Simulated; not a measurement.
# TlBr: infrared lines

TlBr, cubic, space group Pm3̄m (No. 221), a = 4.053 Å. Zone-centre modes computed with PBE by linear response (a plane-wave cutoff of 420 eV and 6 × 6 × 6 k-points), at the computed lattice constants. Each line is drawn with a width of 4 cm⁻¹, chosen for the plot; the lines are those of transverse modes, and the longitudinal ones of polar modes lie higher.

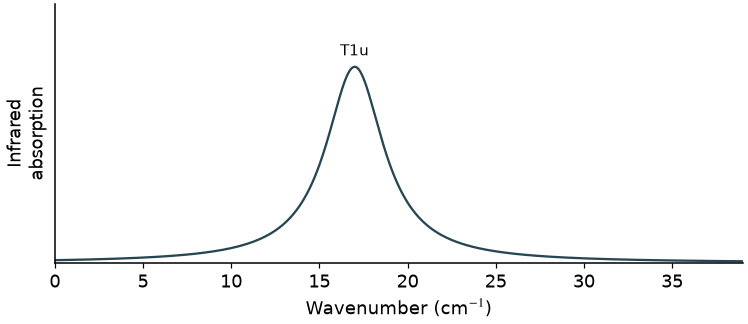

With two atoms in the primitive cell there are 3 optical modes. The two transverse ones lie at 17.0 cm⁻¹; the longitudinal one is lifted by its electric field. So soft a polar mode, at 17 cm⁻¹, depends strongly on volume and functional: the crystal is close to becoming ferroelectric. The vibrations raise the dielectric constant from 5.69 (electrons alone) to 192.5. By the Lyddane–Sachs–Teller relation the longitudinal partner of the single infrared mode then lies at 99 cm⁻¹.

The lowest polar modes of TlBr at the zone centre depend strongly on volume, functional and k-points, so their values here are no measure of the real ones.

Run time: 35 s on 4 threads of Intel Xeon at 2.50GHz (Skylake/Cascade Lake), shared host (DFPT phonons, PBE, TlBr, 2 atoms, k-mesh 6×6×6, cutoff 420 eV).
